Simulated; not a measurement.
# LiPb: symmetry broken, then relaxed and further scans

This session takes LiPb and sets out to relax the cell, disturb the structure and relax it again and break the symmetry and see whether a relaxation comes back.

Method: DFT r2SCAN, scalar-relativistic, plane waves, PAW.

1 further run of the same task is left out (it didn't finish).

### 1 Starting point

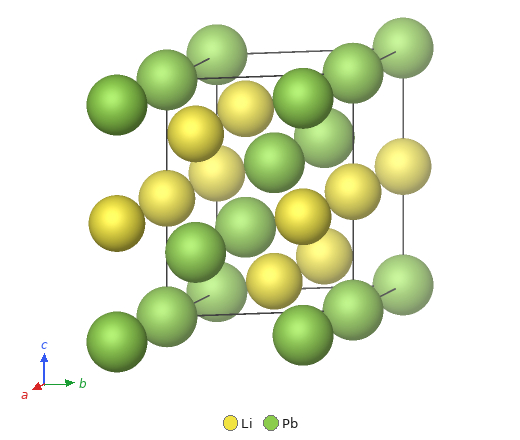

The starting structure, seen slightly off an axis (lithium yellow, lead green). 2×1×1 cells are drawn. Atoms on the faces are drawn again on the opposite ones. The cell drawn here is the conventional one.

Structure file:

```xyz
2
Lattice="2.4935 1.4396 2.0627 -2.4935 1.4396 2.0627 0.0000 -2.8792 2.0627" Properties=species:S:1:pos:R:3 pbc="T T T"
Li    0.0000    0.0000    3.0940
Pb    0.0000    0.0000    0.0000
```

The structure comes from the Crystallography Open Database.

### 2 Probe: one point at the start

The input, input.yaml:

```yaml
crystal:
  lattice:
    - [2.4935002839, 1.4396230601, 2.06267]
    - [-2.4935002839, 1.4396230601, 2.06267]
    - [0.0, -2.8792461203, 2.06267]
  atoms:
    - { symbol: Li, position: [0.5, 0.5, 0.5] }
    - { symbol: Pb, position: [0.0, 0.0, 0.0] }
basis:
  ecutwfc: 500
kpoints:
  mp_grid: { grid: [6, 6, 6] }
hamiltonian:
  xc: r2scan
scf:
  occupations: { method: gaussian, width: 0.1 }
output:
  forces: true
  stress: true
  eigenvalues: true
```

Launch:

```sh
dft run input.yaml --threads 1 --pin off --max-ram 2560MiB --backend cpu --events-out ev --progress --plain --runs-dir out
```

Log, shortened:

```text
Warning: RAYON_NUM_THREADS=1 ignored (pool sized by the plan → 1); use --threads N
[...]
Pseudopotentials: kind: paw
Pseudopotential: Li, paw, valence charge 3, recommended cutoff 500 eV (meta_gga), Li.paw
Pseudopotential: Pb, paw, valence charge 14, recommended cutoff 500 eV (meta_gga), Pb.paw
Functional definition: r2SCAN
[...]
Crystal: 2 atoms, lattice volume = 44.426 Å³
Basis set: ecut = 500 eV, 1153 PW (Γ), exchange–correlation on 108×108×108 points (64 copies of the dense FFT grid, shifted against one another)
Bands: 13, of which v1, the nominal top of the filled ones, is band 9 counted from 1 (8 counted from 0)
Symmetry: 12 space group operations
[...]
SCF converged after 6 iterations
Free energy (F): -12126.663592 eV
[...]
E sigma→0 (E₀):  -12126.660788 eV
Entropy (-TS):   -0.005607 eV (-2.804 meV/atom)
Fermi energy:    8.365904 eV
[...]
--- Forces (eV/Å), atoms counted from 1 ---
  atom   1  Li    -0.00000000    -0.00000000    -0.00000000
  atom   2  Pb     0.00000000     0.00000000    -0.00000000
[...]
--- Stress (GPa, compression-positive) ---
        0.032716       0.000000       0.000000
        0.000000       0.032716       0.000000
        0.000000       0.000000      -0.467027
  P = ⅓ Tr σ = -0.1339 GPa (-1.339 kbar)
--- Band table (eV; the first three rows and the last of 32) ---
  k-point 0: bands = ["-40.2815", "-9.3529", "-9.3529", "-9.0916", "-9.0916", "-9.0864", "-2.8849", "10.5768", "10.5768", "10.6842", "14.3646", "14.9565", "14.9565"]
[...]
```

It took 4.6 s on 1 thread of Arm Neoverse V1, shared host; peak memory 0.37 GiB.

From the probe: pressure -0.1 GPa, largest force 0.00 eV/Å, gap on this mesh none (metal). The gap decides the next run's mesh: 12×12×12 points.

### 3 Relaxing cell and atoms

input.yaml: that of step 2 with these lines changed.

```diff
@@ -11,3 +11,3 @@
 kpoints:
-  mp_grid: { grid: [6, 6, 6] }
+  mp_grid: { grid: [12, 12, 12] }
 hamiltonian:
@@ -20 +20,6 @@
   eigenvalues: true
+relax:
+  adjacent_minimum: "off"
+  f_tol: 0.005
+  max_steps: 80
+  cell: { stress_tol: 0.05 }
```

Launch:

```sh
dft run input.yaml --threads 1 --pin off --max-ram 2560MiB --backend cpu --events-out ev --progress --plain --runs-dir out
```

Log:

```text
Warning: RAYON_NUM_THREADS=1 ignored (pool sized by the plan → 1); use --threads N
Engine: dft, aarch64-unknown-linux-gnu
Pseudopotentials: kind: paw
Pseudopotential: Li, paw, valence charge 3, recommended cutoff 500 eV (meta_gga), Li.paw
Pseudopotential: Pb, paw, valence charge 14, recommended cutoff 500 eV (meta_gga), Pb.paw
Functional definition: r2SCAN
  parameter k0 = 0.174
  parameter k1 = 0.065
  parameter a1 = 4.9479
  exchange = r2scan_x(k0 = k0, k1 = k1, a1 = a1)
  correlation = r2scan_c
Crystal: 2 atoms, lattice volume = 44.426 Å³
Basis set: ecut = 500 eV, 1153 PW (Γ), exchange–correlation on 108×108×108 points (64 copies of the dense FFT grid, shifted against one another)
Bands: 13, of which v1, the nominal top of the filled ones, is band 9 counted from 1 (8 counted from 0)
Symmetry: 12 space group operations
Space group: R-3m (ITA 166), of the structure as read, at distance tolerance 3.5e-5 Å
k-points: 189 of 1728
Non-local potential: Li, projectors of the file, l = 0: 3, l = 1: 2, l = 2: 1
Non-local potential: Pb, projectors of the file, l = 0: 2, l = 1: 2, l = 2: 2, l = 3: 2
PAW form: soft (Blöchl's): semilocal exchange-correlation on the pseudo side does not see the compensation charge
PAW frozen core: Pb, regenerated for the run's functional (the file was generated under x = pbe(κ = 0.804, μ = 0.2195149727645171), c = pbe(β = 0.06672455060314922))
PAW one-centre angular grid: Li, 302 points (default); XC on 327 of its mesh's 2665 points in the sphere
PAW one-centre angular grid: Pb, 590 points (default); XC on 160 Gauss nodes
Initial density: superposition of atomic densities (neutral atoms: chi_scale 0, normalization atom), corrected by the library's trained network
Initial wavefunctions: pseudopotential atomic-orbital guess
Functional: x = r2scan, c = r2scan; τ floored in thin density (d = 2e-4 eV/Å³)
SCF iter   1: F=—  HF=-12126.599948 eV  |F-HF|=—  |Δ(HF+E_count)|=         —  Δρ=6.18e-3  dr2=1.32e-2  dr2_τ=3.02e-3  ethr=1.77e-3  ⟨swp⟩=6.0  Hψ=14681  notcnv=0
preconditioner: auto → none  [metal: Δε(μ)=0.025 eV  Ē_g=18.857 eV  σ=0.100 eV  W_gap=0.14  n_scr=6 (ndim 8)  ℏωp=21.6 eV  f_vac=0.000  D(μ)=0.70/eV (n_scr^D=0)  sad-step TF]
SCF iter   2: F=—  HF=-12126.617929 eV  |F-HF|=—  |Δ(HF+E_count)|=   1.80e-2  Δρ=3.21e-3  dr2=4.94e-3  dr2_τ=7.67e-5  ethr=7.74e-5  ⟨swp⟩=2.0  Hψ=6348  notcnv=0  defer=78
SCF iter   3: F=—  HF=-12126.618282 eV  |F-HF|=—  |Δ(HF+E_count)|=   3.53e-4  Δρ=3.88e-4  dr2=6.72e-5  dr2_τ=1.02e-5  ethr=2.91e-5  ⟨swp⟩=2.1  Hψ=4062  notcnv=0  defer=78
SCF iter   4: F=—  HF=-12126.618344 eV  |F-HF|=—  |Δ(HF+E_count)|=   6.21e-5  Δρ=1.13e-4  dr2=8.10e-6  dr2_τ=1.79e-7  ethr=3.95e-7  ⟨swp⟩=2.9  Hψ=3955  notcnv=0  defer=78
SCF iter   5: F=—  HF=-12126.618355 eV  |F-HF|=—  |Δ(HF+E_count)|=   1.15e-5  Δρ=2.21e-5  dr2=3.02e-7  dr2_τ=8.67e-9  ethr=4.76e-8  ⟨swp⟩=2.1  Hψ=2931  notcnv=0  defer=78
SCF iter   6: F=-12126.618356 eV  HF=-12126.618356 eV  |F-HF|=1.81e-8  |Δ(HF+E_count)|=   9.58e-7  Δρ=8.03e-6  dr2=2.83e-8  dr2_τ=3.97e-10  ethr=5.88e-10  ⟨swp⟩=8.3  Hψ=12542  notcnv=0
SCF 1 converged in 6 iterations: F = -12126.618356 eV  dr2 = 2.83e-8
relax step   1: F+E_penalty+E_count = -12126.61835633 eV  Δ(F+E_penalty+E_count) = +0.000e0 eV  max|allowed force component| = 9.327e-31 eV/Å  Δτ_max = 0.0000 Å  P = +0.101 GPa  Ω = 44.426 Å³  (6 SCF iters, dr2 threshold 1.00e-7 eV, accepted)
Crystal: 2 atoms, lattice volume = 44.585 Å³
Basis set: ecut = 500 eV, 1141 PW (Γ), exchange–correlation on 108×108×108 points (64 copies of the dense FFT grid, shifted against one another)
Initial density: handed on by an earlier stage of this run
Initial wavefunctions: those handed on with the density
iter 1 solved again at ethr=5.38e-7 eV; its pass at ethr=3.10e-3 eV (dr2=9.15e-5 eV) is discarded
SCF iter   1: F=—  HF=-12126.618050 eV  |F-HF|=—  |Δ(HF+E_count)|=         —  Δρ=3.58e-4  dr2=7.20e-5  dr2_τ=4.44e-4  ethr=5.38e-7  ⟨swp⟩=2.2  Hψ=19847  notcnv=0
preconditioner: auto → none  [metal: Δε(μ)=0.056 eV  Ē_g=18.699 eV  σ=0.100 eV  W_gap=0.29  n_scr=6 (ndim 8)  ℏωp=21.5 eV  f_vac=0.000  D(μ)=0.64/eV (n_scr^D=0)]
SCF iter   2: F=—  HF=-12126.619046 eV  |F-HF|=—  |Δ(HF+E_count)|=   9.96e-4  Δρ=1.26e-4  dr2=4.12e-6  dr2_τ=2.98e-7  ethr=4.24e-7  ⟨swp⟩=2.4  Hψ=3991  notcnv=0
SCF iter   3: F=—  HF=-12126.619050 eV  |F-HF|=—  |Δ(HF+E_count)|=   4.09e-6  Δρ=5.17e-5  dr2=7.85e-7  dr2_τ=4.36e-8  ethr=2.42e-8  ⟨swp⟩=2.0  Hψ=2758  notcnv=0
SCF iter   4: F=-12126.619052 eV  HF=-12126.619052 eV  |F-HF|=1.18e-8  |Δ(HF+E_count)|=   1.19e-6  Δρ=5.05e-6  dr2=1.44e-8  dr2_τ=1.97e-10  ethr=1.18e-9  ⟨swp⟩=7.0  Hψ=13140  notcnv=0
SCF 2 converged in 4 iterations: F = -12126.619052 eV  dr2 = 1.44e-8
relax step   2: F+E_penalty+E_count = -12126.61905169 eV  Δ(F+E_penalty+E_count) = -6.954e-4 eV  max|allowed force component| = 1.578e-30 eV/Å  Δτ_max = 0.0000 Å  P = -0.034 GPa  Ω = 44.585 Å³  energy of the carried Pulay correction = -4.129e-6 eV  (4 SCF iters, dr2 threshold 2.00e-7 eV, accepted)
Crystal: 2 atoms, lattice volume = 44.505 Å³
iter 1 solved again at ethr=6.28e-8 eV; its pass at ethr=3.10e-3 eV (dr2=1.07e-5 eV) is discarded
SCF iter   1: F=—  HF=-12126.618899 eV  |F-HF|=—  |Δ(HF+E_count)|=         —  Δρ=1.64e-4  dr2=1.51e-5  dr2_τ=9.43e-5  ethr=6.28e-8  ⟨swp⟩=3.1  Hψ=19797  notcnv=0
preconditioner: auto → none  [metal: Δε(μ)=0.058 eV  Ē_g=18.709 eV  σ=0.100 eV  W_gap=0.30  n_scr=6 (ndim 8)  ℏωp=21.6 eV  f_vac=0.000  D(μ)=0.63/eV (n_scr^D=0)]
SCF iter   2: F=—  HF=-12126.619108 eV  |F-HF|=—  |Δ(HF+E_count)|=   2.09e-4  Δρ=6.01e-5  dr2=9.98e-7  dr2_τ=5.75e-8  ethr=6.28e-8  ⟨swp⟩=2.1  Hψ=3898  notcnv=0
SCF iter   3: F=—  HF=-12126.619109 eV  |F-HF|=—  |Δ(HF+E_count)|=   9.86e-7  Δρ=2.33e-5  dr2=1.74e-7  dr2_τ=9.13e-9  ethr=5.87e-9  ⟨swp⟩=2.0  Hψ=2783  notcnv=0
SCF iter   4: F=-12126.619109 eV  HF=-12126.619109 eV  |F-HF|=2.59e-9  |Δ(HF+E_count)|=   2.60e-7  Δρ=2.57e-6  dr2=3.35e-9  dr2_τ=3.86e-11  ethr=3.13e-10  ⟨swp⟩=6.6  Hψ=12543  notcnv=0
SCF 3 converged in 4 iterations: F = -12126.619109 eV  dr2 = 3.35e-9
relax step   3: F+E_penalty+E_count = -12126.61910939 eV  Δ(F+E_penalty+E_count) = -5.770e-5 eV  max|allowed force component| = 6.837e-30 eV/Å  Δτ_max = 0.0000 Å  P = +0.030 GPa  Ω = 44.505 Å³  energy of the carried Pulay correction = -2.013e-6 eV  (4 SCF iters, dr2 threshold 5.31e-8 eV, accepted)
Crystal: 2 atoms, lattice volume = 44.542 Å³
iter 1 solved again at ethr=2.08e-9 eV; its pass at ethr=3.10e-3 eV (dr2=3.54e-7 eV) is discarded
SCF iter   1: F=—  HF=-12126.619098 eV  |F-HF|=—  |Δ(HF+E_count)|=         —  Δρ=2.68e-5  dr2=4.08e-7  dr2_τ=5.45e-6  ethr=2.08e-9  ⟨swp⟩=3.0  Hψ=19983  notcnv=0
preconditioner: auto → none  [metal: Δε(μ)=0.059 eV  Ē_g=18.704 eV  σ=0.100 eV  W_gap=0.30  n_scr=6 (ndim 8)  ℏωp=21.5 eV  f_vac=0.000  D(μ)=0.63/eV (n_scr^D=0)]
SCF iter   2: F=—  HF=-12126.619114 eV  |F-HF|=—  |Δ(HF+E_count)|=   1.54e-5  Δρ=1.38e-5  dr2=4.24e-8  dr2_τ=2.18e-9  ethr=2.08e-9  ⟨swp⟩=2.0  Hψ=4097  notcnv=0
SCF iter   3: F=-12126.619114 eV  HF=-12126.619114 eV  |F-HF|=5.87e-9  |Δ(HF+E_count)|=   2.81e-8  Δρ=4.70e-6  dr2=4.83e-9  dr2_τ=4.63e-10  ethr=3.93e-11  ⟨swp⟩=6.0  Hψ=11406  notcnv=0
SCF 4 converged in 3 iterations: F = -12126.619114 eV  dr2 = 4.83e-9
relax step   4: F+E_penalty+E_count = -12126.61911392 eV  Δ(F+E_penalty+E_count) = -4.530e-6 eV  max|allowed force component| = 1.578e-29 eV/Å  Δτ_max = 0.0000 Å  P = +0.000 GPa  Ω = 44.542 Å³  energy of the carried Pulay correction = -2.981e-6 eV  (3 SCF iters, dr2 threshold 6.67e-9 eV, accepted)
Initial wavefunctions: pseudopotential atomic-orbital guess (no wavefunctions were taken with the density)
iter 1 solved again at ethr=2.04e-7 eV; its pass at ethr=3.10e-3 eV (dr2=3.47e-5 eV) is discarded
SCF iter   1: F=—  HF=-12126.619095 eV  |F-HF|=—  |Δ(HF+E_count)|=         —  Δρ=4.76e-5  dr2=2.34e-8  dr2_τ=5.48e-9  ethr=2.04e-7  ⟨swp⟩=3.2  Hψ=20965  notcnv=0
eigensolver tolerance schedule: the retry pair's looser diagonalisation over-reported the residual by 1480.49 of it (diagonalisation noise at 0.11 of the residual, at the tolerance the schedule requests for it); recorded, not acted on — ethr = c·dr2/N_el stays at c = 1.0e-1
SCF iter   2: F=—  HF=-12126.619112 eV  |F-HF|=—  |Δ(HF+E_count)|=   1.70e-5  Δρ=2.38e-5  dr2=5.99e-9  dr2_τ=5.20e-8  ethr=1.38e-10  ⟨swp⟩=2.0  Hψ=4096  notcnv=0
SCF iter   3: F=—  HF=-12126.619118 eV  |F-HF|=—  |Δ(HF+E_count)|=   6.21e-6  Δρ=6.05e-7  dr2=5.68e-11  dr2_τ=3.05e-11  ethr=3.52e-11  ⟨swp⟩=2.0  Hψ=4088  notcnv=0
SCF iter   4: F=-12126.619118 eV  HF=-12126.619118 eV  |F-HF|=6.18e-11  |Δ(HF+E_count)|=   2.28e-9  Δρ=1.68e-7  dr2=6.52e-12  dr2_τ=4.48e-13  ethr=1.00e-12  ⟨swp⟩=7.3  Hψ=12719  notcnv=0
SCF 5 converged in 4 iterations: F = -12126.619118 eV  dr2 = 6.52e-12
relax step   5: F+E_penalty+E_count = -12126.61911791 eV  Δ(F+E_penalty+E_count) = -3.991e-6 eV  max|allowed force component| = 2.630e-31 eV/Å  Δτ_max = 0.0000 Å  P = +0.000 GPa  Ω = 44.542 Å³  stress off target by 1.62e-3 GPa  SCF on the basis re-selected at this cell (its energy is not comparable with the rows above)  (4 SCF iters)
basis re-selected at this cell: Δ(F+E_penalty+E_count) = -3.991e-6 eV, ΔP = +0.000 GPa vs the last step (what re-selecting the basis moved, of the pressure what is left beyond the Pulay correction that the steps carried, after the strain that the cell walked since its last selection, with what the two solves' SCF thresholds leave and, on support functions, any second-order correction that the steps lacked; it is no measure of the basis error at this ecutwfc). This SCF's stress stands 1.62e-3 GPa from its target on what of the cell is left free (relax.cell.stress_tol is 5.00e-2 GPa) and its largest allowed force component is 2.63e-31 eV/Å (relax.f_tol is 5.00e-3 eV/Å): within both
SCF converged after 4 iterations
Free energy (F): -12126.619118 eV
Harris-Foulkes:  -12126.619118 eV  (|F-HF|=6.18e-11)
Internal energy: -12126.615954 eV  (E = F + TS)
E sigma→0 (E₀):  -12126.617536 eV
Entropy (-TS):   -0.003164 eV (-1.582 meV/atom)
Fermi energy:    8.184412 eV
--- Per-component energies (eV) ---
  E_band       = -155.406304
  E_kinetic    = 311.556532
  E_local      = -1251.558268  (includes V_loc(G=0)·N_el)
  E_nonlocal   = 316.958100
  E_hartree    = 489.240822
  E_xc         = -217.954366
  E_vxc        = -159.847463  (∫ρ·V_xc dr)
  E_paw        = -10457.619571  (= ΣΔE_a)
  E_vpaw       = -362.950295  (= ΣTr[D̂ρ^β])
  E_aug_tail   = -0.000079  (compensation charges beyond the density's cutoff)
  E_vtau       = 11.953545  (kinetic-family band-sum trace: ∫τ·v_τ [+ j·A + Jᵃ·Aᵃ] dr)
  E_ewald      = -1318.204627
  E_core_change = 0.965502  (= ΣΔE_core)
  E_smearing   = -0.003164  (= −TS)
  E_closure    = -0.000000  (closes the sum)
  Σ components = -12126.619118   (vs F -12126.619118, Δ=0.00e0)
--- Forces (eV/Å), atoms counted from 1 ---
  atom   1  Li    -0.00000000    -0.00000000     0.00000000
  atom   2  Pb     0.00000000    -0.00000000     0.00000000
  max |Σ_I F_I| component: 5.26e-31 eV/Å
--- Stress (GPa, compression-positive) ---
       -0.000208      -0.000000      -0.000000
       -0.000000      -0.000208      -0.000000
       -0.000000      -0.000000       0.001616
  P = ⅓ Tr σ = 0.0004 GPa (0.004 kbar)
--- Band table (eV; the first three rows and the last of 189) ---
  k-point 0: bands = ["-40.2618", "-9.3986", "-9.3986", "-9.1371", "-9.1371", "-9.1371", "-2.9117", "10.5729", "10.5733", "10.5733", "14.2918", "14.9114", "14.9114"]
  k-point 1: bands = ["-40.2617", "-9.3975", "-9.3829", "-9.1428", "-9.1428", "-9.1366", "-2.8377", "9.7214", "10.6727", "10.6729", "14.4307", "14.9759", "15.7774"]
  k-point 2: bands = ["-40.2615", "-9.3946", "-9.3402", "-9.1582", "-9.1582", "-9.1353", "-2.6194", "8.1614", "10.9655", "10.9657", "14.5048", "15.1696", "17.7006"]
  k-point 188: bands = ["-40.2585", "-9.3208", "-9.3208", "-9.3208", "-8.9983", "-8.9983", "2.2622", "7.3992", "7.3992", "7.3995", "10.9893", "10.9893", "10.9896"]
--- Relaxed structure (4 steps of the walk, 4 accepted, 1 SCFs on fresh bases) ---
  F+E_penalty+E_count = -12126.61911791 eV   max|allowed force component| = 2.630e-31 eV/Å   (the final SCF, on the basis selected at the relaxed cell)
  cell:  # Å, volume = 44.5419 Å³
    - [2.506570916822656, 1.4471693935539112, 2.046527884837018]
    - [-2.506570916822656, 1.4471693935539112, 2.046527884837018]
    - [8.341543971009869e-34, -2.8943387871574315, 2.046527884801938]
  atoms:
    - { symbol: Li, position: [0.5000000000000001, 0.5000000000000001, 0.5000000000000001] }
    - { symbol: Pb, position: [2.2863400383128504e-36, -2.1387541599775574e-36, 9.556705274498121e-38] }
```

It took 82 s on 1 thread of Arm Neoverse V1, shared host; peak memory 0.5 GiB.

Step by step:

```csv
step,E - E(step 1) (eV/cell),largest force component (eV/Å),pressure (GPa),volume (Å³)
1,0.0000,0.0000,0.10,44.43
2,-0.0007,0.0000,-0.03,44.59
3,-0.0008,0.0000,0.03,44.50
4,-0.0008,0.0000,0.00,44.54
5,-0.0008,0.0000,0.00,44.54
```

Step 1 is the start. Step 5 repeats the geometry before it on a plane-wave basis chosen anew for that cell, so its energy need not be comparable with the rows above.

Lengths and angles in the start's conventional setting:

|  | before | after | change |
| --- | --- | --- | --- |
| a (Å) | 4.987 | 5.013 | +0.5 % |
| b (Å) | 4.987 | 5.013 | +0.5 % |
| c (Å) | 6.188 | 6.140 | -0.8 % |
| volume (Å³/atom) | 22.21 | 22.27 | +0.3 % |
| shortest distance (Å) | 3.058 | 3.070 | +0.4 % |
| space group (0.01 Å) | R-3m | Pm-3m | changed |

### 4 Variant: xc pbesol, accuracy low, ecutwfc left out

The input, input.yaml:

```yaml
crystal:
  lattice:
    - [2.5065709168, 1.4471693936, 2.0465278848]
    - [-2.5065709168, 1.4471693936, 2.0465278848]
    - [0.0, -2.8943387872, 2.0465278848]
  atoms:
    - { symbol: Li, position: [0.5, 0.5, 0.5] }
    - { symbol: Pb, position: [0.0, 0.0, 0.0] }
kpoints:
  mp_grid: { grid: [12, 12, 12] }
hamiltonian:
  xc: pbesol
scf:
  occupations: { method: gaussian, width: 0.1 }
output:
  forces: true
  eigenvalues: true
  stress: true
accuracy: low
```

Launch:

```sh
dft run input.yaml --threads 1 --pin off --max-ram 2560MiB --backend cpu --events-out ev --progress --plain --runs-dir out
```

Log, shortened:

```text
Warning: 36 symmetry operations that the atoms keep within the bar at which the run's group was sought (crystal.symmetry.tolerance 1.0e-5, or twice it) were not taken beside the 12 unitary ones that the detection took (of a slab, those that keep its plane). If the more symmetric cell is [...]
Warning: RAYON_NUM_THREADS=1 ignored (pool sized by the plan → 1); use --threads N
[...]
Pseudopotentials: kind: paw
Pseudopotential: Li, paw, valence charge 3, recommended cutoff 420 eV (normal), Li.paw
Pseudopotential: Pb, paw, valence charge 14, recommended cutoff 420 eV (normal), Pb.paw
[...]
E sigma→0 (E₀):  -11958.515480 eV
Entropy (-TS):   -0.004146 eV (-2.073 meV/atom)
Fermi energy:    8.070092 eV
[...]
--- Forces (eV/Å), atoms counted from 1 ---
  atom   1  Li     0.00000000     0.00000000     0.00000000
  atom   2  Pb    -0.00000000    -0.00000000     0.00000000
[...]
--- Stress (GPa, compression-positive) ---
       -0.867840       0.000000       0.000000
        0.000000      -0.867840       0.000000
        0.000000       0.000000      -0.866311
  P = ⅓ Tr σ = -0.8673 GPa (-8.673 kbar)
--- Band table (eV; the first three rows and the last of 189) ---
  k-point 0: bands = ["-37.9801", "-8.7805", "-8.7805", "-8.5383", "-8.5383", "-8.5383", "-2.4299", "10.3097", "10.3100", "10.3100", "13.4349", "14.4696", "14.4696"]
[...]
```

Wall time 6.1 s (1 thread of Arm Neoverse V1, shared host); peak memory 0.36 GiB.

```tsv
run	ending	energy change	pressure (GPa)	gap (eV)	force (eV/Å)	cycles	time
step 3	converged	-	0.0	0.00	0.00	-	82 s
variant	converged	not comparable	-0.9	0.00	0.00	7	6.1 s
```

A change of functional puts the total energy on another scale; the pressure goes from 0.0 to -0.9 GPa. The accuracy level and cutoff changed too.

(Continued in part 2 of 3.)
